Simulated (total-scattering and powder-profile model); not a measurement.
# Reading a structure type from G(r)

The pair distribution function below belongs to a cubic compound of lithium and fluorine in the ratio 1 : 1. It was computed for X-rays, with data up to Q = 20 Å⁻¹. What is the structure, and how long is the edge of its cell?

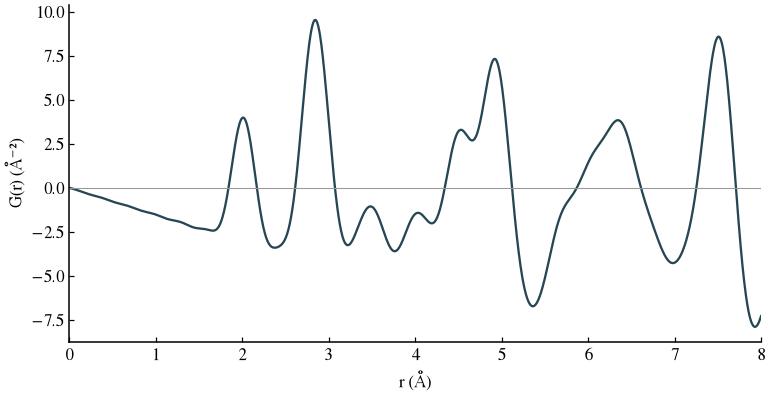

**Solution.** The first three peaks stand at 2.01 Å, 2.84 Å and 3.48 Å, in the ratio 1 : 1.41 : 1.73. For a compound AB the common cubic types give 1 : √2 : √3 (rock salt), 1 : 1.63 : 1.91 (zinc blende) and 1 : 1.15 : 1.63 (caesium chloride), so this is rock salt. The edge is a = 2r₁ = 4.02 Å; the structure of LiF used for the curve has 4.028 Å.
